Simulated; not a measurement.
**Magnetocrystalline anisotropy of EuZn2As2**

Aim: the direction that the moments of EuZn2As2 prefer, and how far the answer is converged.

Calculated with an electronic-structure code; PBEsol with U = 6 eV on Eu f; plane-wave spin-polarised DFT, collinear, default PAW files, self-consistent single point.

**1. Starting point**

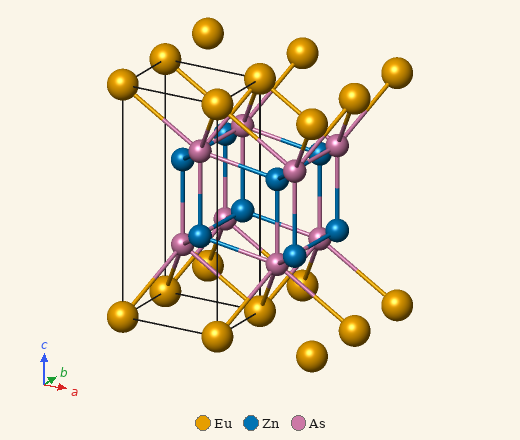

The starting structure, seen slightly off an axis (europium orange, zinc blue, arsenic pink). 2×2×1 cells are drawn. Bonds to atoms that aren't drawn are left out. Some periodic images of atoms are drawn too.

**2. Self-consistent state**

The anisotropy is taken about the ferromagnetic state from the start «ferro +», the lowest with moments of 2 typed orders that finished; other orders were not tried. Wavevectors q are in fractions of the reciprocal vectors of the smallest cell of the crystal, not of the conventional one.

Contents of input.yaml:

```yaml
crystal:
  lattice:
    - [4.2070070711, 0.0, 0.0]
    - [-2.1035035355, 3.6433749974, 0.0]
    - [0.0, 0.0, 7.0875974526]
  atoms:
    - { symbol: Eu, position: [0.0, 0.0, 0.0], spin: 7.0 }
    - { symbol: Zn, position: [0.66666667, 0.33333333, 0.36750673] }
    - { symbol: Zn, position: [0.33333333, 0.66666667, 0.63249327] }
    - { symbol: As, position: [0.66666667, 0.33333333, 0.73305313] }
    - { symbol: As, position: [0.33333333, 0.66666667, 0.26694687] }
magnetization:
  spin_polarized: true
kpoints:
  mp_grid: { grid: [10, 10, 6] }
hamiltonian:
  xc: pbesol
  hubbard: { sites: [{ species: Eu, l: f, u_eff: 6.0 }] }
scf:
  occupations: { method: fermi_dirac, width: 0.15 }
  lower_state_search: "off"
checkpoint:
  write: ground.run
  compress: false
  write_wavefunctions: false
  write_every: 100000
```

Launch:

```bash
$ dft run input.yaml --threads 4 --pin off --max-ram 8192MiB --backend cpu --events-out ev --progress --plain --runs-dir out
```

Numbers of over 12 decimals in the logs are rounded to 6 here.

The log of the run:

```text
Eu: projections on atomic orbitals take those of the free atom [Kr 4d10] 4f7 5s2 5p6 5d0 6s2, of charge +0.00 (hamiltonian.pseudopotentials.projection_atoms); the dataset's partial waves leave at most 1.0e-3 of an orbital's norm unspanned inside its sphere
Zn: projections on atomic orbitals take those of the free atom [Ar] 3d10 4s2, of charge +0.00 (hamiltonian.pseudopotentials.projection_atoms); the dataset's partial waves leave at most 6.8e-7 of an orbital's norm unspanned inside its sphere
As: projections on atomic orbitals take those of the free atom [Ar] 3d10 4s2 4p3, of charge +0.00 (hamiltonian.pseudopotentials.projection_atoms); the dataset's partial waves leave at most 1.7e-6 of an orbital's norm unspanned inside its sphere
band count auto-derived: 48, from the close of a first SCF at 47 (N_el = 71.0; filled up to band 36; 47 by the electrons, moments and atoms)
Engine: dft, aarch64-unknown-linux-gnu
Pseudopotentials: kind: paw
Pseudopotential: Eu, paw, valence charge 17, recommended cutoff 420 eV (normal), Eu.paw
Pseudopotential: Zn, paw, valence charge 12, recommended cutoff 420 eV (normal), Zn.paw
Pseudopotential: As, paw, valence charge 15, recommended cutoff 420 eV (normal), As.paw
Functional definition: PBEsol
  exchange = pbesol_x
  correlation = pbesol_c
Crystal: 5 atoms, lattice volume = 108.637 Å³
Basis set: ecut = 420 eV, 2081 PW (Γ)
Bands: 47, of which v1, the nominal top of the filled ones, is band 36 counted from 1 (35 counted from 0)
Symmetry: 12 space group operations
Space group: P-3m1 (ITA 164), of the structure as read, at distance tolerance 4.8e-5 Å
Magnetic group: BNS 164.85 (UNI 1315), of the structure as read, at distance tolerance 4.8e-5 Å
k-points: 72 of 600
Non-local potential: Eu, projectors of the file, l = 0: 3, l = 1: 2, l = 2: 2, l = 3: 3
Non-local potential: Zn, projectors of the file, l = 0: 2, l = 1: 2, l = 2: 3, l = 3: 1
Non-local potential: As, projectors of the file, l = 0: 2, l = 1: 2, l = 2: 3, l = 3: 1
PAW form: soft (Blöchl's): semilocal exchange-correlation on the pseudo side does not see the compensation charge
PAW frozen core: Eu, regenerated for the run's functional, and the local potential with it (the file was generated under x = pbe(κ = 0.804, μ = 0.219515), c = pbe(β = 0.066725))
PAW frozen core: Zn, regenerated for the run's functional, and the local potential with it (the file was generated under x = pbe(κ = 0.804, μ = 0.219515), c = pbe(β = 0.066725))
PAW frozen core: As, regenerated for the run's functional, and the local potential with it (the file was generated under x = pbe(κ = 0.804, μ = 0.219515), c = pbe(β = 0.066725))
PAW one-centre angular grid: Eu, 590 points (default); XC on 64 Gauss nodes
PAW one-centre angular grid: Zn, 590 points (default); XC on 64 Gauss nodes
PAW one-centre angular grid: As, 590 points (default); XC on 64 Gauss nodes
Initial density: superposition of atomic densities (chi_scale 0.1, normalization cell)
Starting moments: Σ|m| = 7 μB on 1 of 5 sites
Initial wavefunctions: pseudopotential atomic-orbital guess
Functional: x = pbesol(κ = 0.804, μ = 0.123457), c = pbesol(β = 0.046)
SCF iter   1: F=—  HF=-24854.885206 eV  |F-HF|=—  |Δ(HF+E_count)|=         —  Δρ=1.97e-1 (↑1.97e-1 ↓1.50e-1)  dr2=8.34e0  dr2_m=2.95e1  M=7.043 μB ∫|m|=7.614 μB  β_m=1.00  ethr=3.10e-3  ⟨swp⟩=6.0  Hψ=26416  notcnv=0
preconditioner: auto → Kerker (q_TF=auto, 2.542 Å⁻¹)  [metal: Δε(μ)=0.087 eV  Ē_g=10.389 eV  σ=0.150 eV  W_gap=0.14  n_scr=34 (ndim 8)  ℏωp=24.9 eV  f_vac=0.010  D(μ)=0.35/eV (n_scr^D=0)]
spin=Collinear: Kerker preconditioning applied to the charge; magnetization (m = ρ↑ − ρ↓) channel mixes plain (no charge-response kernel on spin).
[...]
E_paw        = -13457.593765  (= ΣΔE_a)
  E_vpaw       = -557.359104  (= ΣTr[D̂ρ^β])
  E_aug_tail   = -0.000640  (compensation charges beyond the density's cutoff)
  E_ewald      = -7327.347093
  E_core_change = 4.114398  (= ΣΔE_core)
  E_smearing   = -0.019602  (= −TS)
  E_closure    = 0.000000  (closes the sum)
  Σ components = -24855.396938   (vs F -24855.396938, Δ=0.00e0)
--- Band table (eV; the first three rows and the last of 144) ---
  k-point 0 ↑: bands = [... 32 lower, 8.4266, 8.5119, 8.7474, 8.7474, 10.4345, 10.5598, 10.5598, 10.8333, ... 7 higher]
  k-point 1 ↑: bands = [... 32 lower, 8.4273, 8.5119, 8.8438, 8.8438, 9.7003, 10.3708, 10.3708, 10.6398, ... 7 higher]
  k-point 2 ↑: bands = [... 32 lower, 8.4291, 8.5119, 8.8639, 9.0793, 9.0793, 9.9837, 9.9837, 10.5487, ... 7 higher]
  k-point 71 ↓: bands = [... 32 lower, 12.3637, 12.4895, 14.4903, 14.7537, 14.8664, 15.2903, 16.0777, 16.5580, ... 7 higher]
Bands: 48, of which v1, the nominal top of the filled ones, is band 36 counted from 1 (35 counted from 0)
Initial density: handed on by an earlier stage of this run
Starting moments: Σ|m| = 7 μB on 1 of 5 sites; this step starts from the density that it was given
iter 1 solved again at ethr=1.99e-7 eV; its pass at ethr=3.10e-3 eV (dr2=1.41e-4 eV) is discarded
SCF iter   1: F=—  HF=-24855.396939 eV  |F-HF|=—  |Δ(HF+E_count)|=         —  Δρ=1.49e-6 (↑1.17e-6 ↓1.49e-6)  dr2=3.06e-8  dr2_m=5.10e-10  M=6.997 μB ∫|m|=7.192 μB  β_m=0.30  ethr=1.99e-7  ⟨swp⟩=3.4  Hψ=46582  notcnv=0
eigensolver tolerance schedule: the retry pair's looser diagonalisation over-reported the residual by 4608.64 of it (diagonalisation noise at 0.42 of the residual, at the tolerance the schedule requests for it); recorded, not acted on — ethr = c·dr2/N_el stays at c = 1.0e-1
preconditioner: auto → Kerker (q_TF=auto, 2.542 Å⁻¹)  [metal: Δε(μ)=0.076 eV  Ē_g=12.134 eV  σ=0.150 eV  W_gap=0.13  n_scr=34 (ndim 8)  ℏωp=24.9 eV  f_vac=0.026  D(μ)=0.22/eV (n_scr^D=0)]
spin=Collinear: Kerker preconditioning applied to the charge; magnetization (m = ρ↑ − ρ↓) channel mixes plain (no charge-response kernel on spin).
SCF iter   2: F=—  HF=-24855.396938 eV  |F-HF|=—  |Δ(HF+E_count)|=   1.97e-7  Δρ=1.25e-6 (↑9.76e-7 ↓1.25e-6)  dr2=2.14e-8  dr2_m=4.02e-10  M=6.997 μB ∫|m|=7.192 μB  β_m=0.65  ethr=4.31e-11  ⟨swp⟩=8.2  Hψ=28825  notcnv=0
SCF iter   3: F=-24855.396938 eV  HF=-24855.396938 eV  |F-HF|=3.81e-9  |Δ(HF+E_count)|=  2.04e-10  Δρ=9.51e-7 (↑9.51e-7 ↓6.87e-7)  dr2=5.49e-9  dr2_m=1.03e-10  M=6.997 μB ∫|m|=7.192 μB  ethr=3.02e-11  ⟨swp⟩=1.5  Hψ=19676  notcnv=0
SCF 2 converged in 3 iterations: F = -24855.396938 eV  dr2 = 5.49e-9
SCF converged after 22 iterations (19 of them on 47 bands)
Magnetization: 6.9971 μB (38.9986 up, 32.0014 down)
Absolute magnetization: 7.1903 μB (∫|ρ↑−ρ↓|, with the PAW one-centre terms)
Spin contamination: 0.0291 ħ² per cell (⟨S²⟩ above its minimum at these occupations)
Per-site moments (μB) at R_I (Å): [(6.882104, 1.270028), (-0.00595499, 1.044172), (-0.00595499, 1.044172), (-0.027177, 1.044172), (-0.027177, 1.044172)]
Free energy (F): -24855.396938 eV
Harris-Foulkes:  -24855.396938 eV  (|F-HF|=3.81e-9)
Internal energy: -24855.377336 eV  (E = F + TS)
E sigma→0 (E₀):  -24855.387137 eV
Entropy (-TS):   -0.019603 eV (-3.921 meV/atom)
Fermi energy:    10.490774 eV
--- Per-component energies (eV) ---
  E_band       = -391.524168
  E_kinetic    = 822.049216
  E_local      = -8788.015224  (includes V_loc(G=0)·N_el)
  E_nonlocal   = 373.954291
  E_hartree    = 4122.756421
  E_xc         = -605.434839
  E_vxc        = -467.004863  (∫ρ·V_xc dr)
  E_hubbard    = 0.140416  (on-site DFT+U / exact-exchange correction)
  E_vhub       = -20.662200  (the Hubbard potential's part of the band-sum identity)
  E_paw        = -13457.594282  (= ΣΔE_a)
  E_vpaw       = -557.359149  (= ΣTr[D̂ρ^β])
  E_aug_tail   = -0.000640  (compensation charges beyond the density's cutoff)
  E_ewald      = -7327.347093
  E_core_change = 4.114398  (= ΣΔE_core)
  E_smearing   = -0.019603  (= −TS)
  E_closure    = 0.000000  (closes the sum)
  Σ components = -24855.396938   (vs F -24855.396938, Δ=0.00e0)
--- Band table (eV; the first three rows and the last of 144) ---
  k-point 0 ↑: bands = [... 32 lower, 8.4269, 8.5121, 8.7474, 8.7474, 10.4345, 10.5598, 10.5598, 10.8333, ... 8 higher]
  k-point 1 ↑: bands = [... 32 lower, 8.4275, 8.5121, 8.8438, 8.8438, 9.7003, 10.3709, 10.3709, 10.6398, ... 8 higher]
  k-point 2 ↑: bands = [... 32 lower, 8.4293, 8.5121, 8.8640, 9.0794, 9.0794, 9.9838, 9.9838, 10.5487, ... 8 higher]
  k-point 71 ↓: bands = [... 32 lower, 12.3637, 12.4895, 14.4903, 14.7537, 14.8664, 15.2903, 16.0777, 16.5580, ... 8 higher]
Occupation matrices written to <dir>
```

The job ended after 34 s (4 threads of Arm Neoverse V2, shared host; peak memory 0.94 GiB; 2.1 min of CPU time).

Reading the cycles: dr2 is the Hartree energy of the density residual (eV), the measure of convergence; HF is the Harris–Foulkes estimate of the energy, which meets the free energy F at convergence.

Site moment by atom:

| atom | site moment (μB) |
| --- | --- |
| Eu1 | 6.88 |
| Zn2 | -0.01 |
| Zn3 | -0.01 |
| As4 | -0.03 |
| As5 | -0.03 |

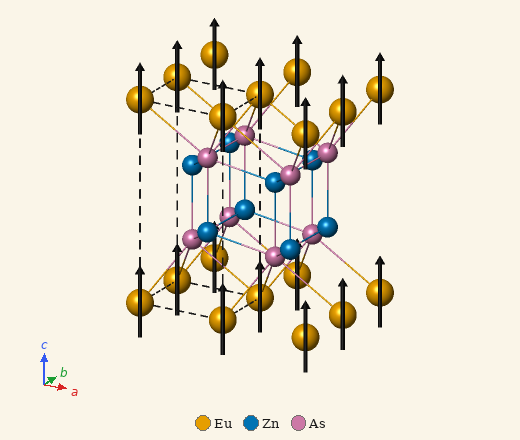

Site moment as arrows, the longest 6.88 μB. Up and down stand for the sign. Arrows give size and sign along the axis of quantisation, drawn up and down the page. Bonds to atoms that aren't drawn are left out. 2×2×1 cells are drawn. Some periodic images of atoms are drawn too.

**3. Anisotropy on a 6×6×4 mesh**

Without spin–orbit coupling the computed energy does not depend on the moments' direction. This run adds it in second variation and turns the moments along several directions.

input.yaml, the sections that differ from step 2:

```yaml
crystal:
  lattice:
    - [4.2070070711, 0.0, 0.0]
    - [-2.1035035355, 3.6433749974, 0.0]
    - [0.0, 0.0, 7.0875974526]
  atoms:
    - { symbol: Eu, position: [0.0, 0.0, 0.0], spin: 6.9 }
    - { symbol: Zn, position: [0.66666667, 0.33333333, 0.36750673] }
    - { symbol: Zn, position: [0.33333333, 0.66666667, 0.63249327] }
    - { symbol: As, position: [0.66666667, 0.33333333, 0.73305313] }
    - { symbol: As, position: [0.33333333, 0.66666667, 0.26694687] }
output:
  eigenstates:
    nscf_kmesh: { grid: [6, 6, 4] }
    top_band: c108
    magnetocrystalline_anisotropy: {}
checkpoint:
  read: ground.run
# magnetization, kpoints, hamiltonian, scf: as in step 2
```

The log of the run:

```text
Warning: checkpoint.read: spin seed differs: saved …, current …; the loaded state replaces the seed-built initial guess (but the starting_ns of a DFT+U solve that opens without the state's occupation matrices), so the run may converge into the producing seed's basin, or, where the symmetry group that follows from this deck's starting moments and starting_ns does not hold the saved magnetisation, lose that magnetisation at its first build. Where atoms have moved since the state was saved, this difference can also decide whether moments are moved with them. A self-consistent run of this deck without the state starts from its starting moments and, under a DFT+U term, its starting_ns
[...]
band count auto-derived: 48 (N_el = 71.0; filled up to band 36; 47 by the electrons, moments and atoms)
[...]
Crystal: 5 atoms, lattice volume = 108.637 Å³
Basis set: ecut = 420 eV, 2081 PW (Γ)
Bands: 48, of which v1, the nominal top of the filled ones, is band 36 counted from 1 (35 counted from 0)
Symmetry: 12 space group operations
[...]
k-points: 72 of 600
[...]
Stability of the state it starts from, as read at its close in the collinear treatment: not read negative (Ritz values of 1 − χ₀K, real part plus size of imaginary part, from 0.90 to 0.91, by the mixing steps of its first SCF, on fewer bands, under the symmetry group of the SCF that read it); its run was given moments
[...]
SCF iter   3: F=-24855.396938 eV  HF=-24855.396938 eV  |F-HF|=1.07e-9  |Δ(HF+E_count)|=  5.82e-11  Δρ=3.54e-7 (↑3.54e-7 ↓3.40e-7)  dr2=2.38e-9  dr2_m=7.98e-12  M=6.997 μB ∫|m|=7.192 μB  ethr=4.83e-12  ⟨swp⟩=1.2  Hψ=14582  notcnv=0
SCF 1 converged in 3 iterations: F = -24855.396938 eV  dr2 = 2.38e-9
[...]
NSCF: frozen V_eff on 24 k-points
Magnetocrystalline anisotropy: 0 of 24 k-points coupled
Magnetocrystalline anisotropy: 24 of 24 k-points coupled
WARN: output.eigenstates.magnetocrystalline_anisotropy: its error can be most of it. The directions' energies differ by 1.24e-4 eV, and taking the induced magnetisation to first order in the spin–orbit coupling leaves an estimated error of 1.05e-4 eV. Compare self-consistent runs with magnetization.spin_orbit
SCF converged after 3 iterations
Magnetization: 6.9971 μB (38.9986 up, 32.0014 down)
Absolute magnetization: 7.1903 μB (∫|ρ↑−ρ↓|, with the PAW one-centre terms)
[...]
Per-site moments (μB) at R_I (Å): [(6.882105, 1.270028), (-0.0059553, 1.044172), (-0.0059553, 1.044172), (-0.027176, 1.044172), (-0.027176, 1.044172)]
Free energy (F): -24855.396938 eV
[...]
Internal energy: -24855.377336 eV  (E = F + TS)
E sigma→0 (E₀):  -24855.387137 eV
Entropy (-TS):   -0.019603 eV (-3.921 meV/atom)
Fermi energy:    10.490773 eV
[...]
--- Band table (eV; the first three rows and the last of 144) ---
  k-point 0 ↑: bands = [... 32 lower, 8.4268, 8.5121, 8.7474, 8.7474, 10.4345, 10.5598, 10.5598, 10.8333, ... 8 higher]
  k-point 1 ↑: bands = [... 32 lower, 8.4275, 8.5121, 8.8438, 8.8438, 9.7003, 10.3709, 10.3709, 10.6398, ... 8 higher]
  k-point 2 ↑: bands = [... 32 lower, 8.4293, 8.5121, 8.8640, 9.0794, 9.0794, 9.9838, 9.9838, 10.5487, ... 8 higher]
  k-point 71 ↓: bands = [... 32 lower, 12.3637, 12.4895, 14.4903, 14.7537, 14.8664, 15.2903, 16.0777, 16.5580, ... 8 higher]
Occupation matrices written to <dir>
```

The job ended after 76 s (4 threads; peak memory 1 GiB).

Read from the output:

| Quantity | Value |
| --- | --- |
| free energy | -24855.3969 eV |
| magnetization | 6.997 μB |
| symmetry operations | 12 |
| final state | ferromagnetic |
| electrons in the Hubbard shells | 6.981 electrons |
| kernel scale | 1.006 |
| Goldstone residual | 0.007952 |
| uniaxial constants K1, K2 | -0.1153, -0.008664 meV |
| K1, K2 by tetrahedra | -0.02938, 0.06235 meV |

[end of part 1 of 2]

[Logs and program files are shortened in this print: banners, set-up blocks, solver, clock and traceback lines can be left out without a mark of their own.]

[Logs are printed without paths, hosts, clocks, repeated set-up lines and the standing remarks that a program may print on its own settings, such as how far it seeks lower states.]

[Hosts, paths, dates, database ids (printed as entryN), source tags and the programs' standing remarks are cut or masked in the printed files.]

[Where a cell is said to come from a database of computed structures, the database is the Materials Project.]
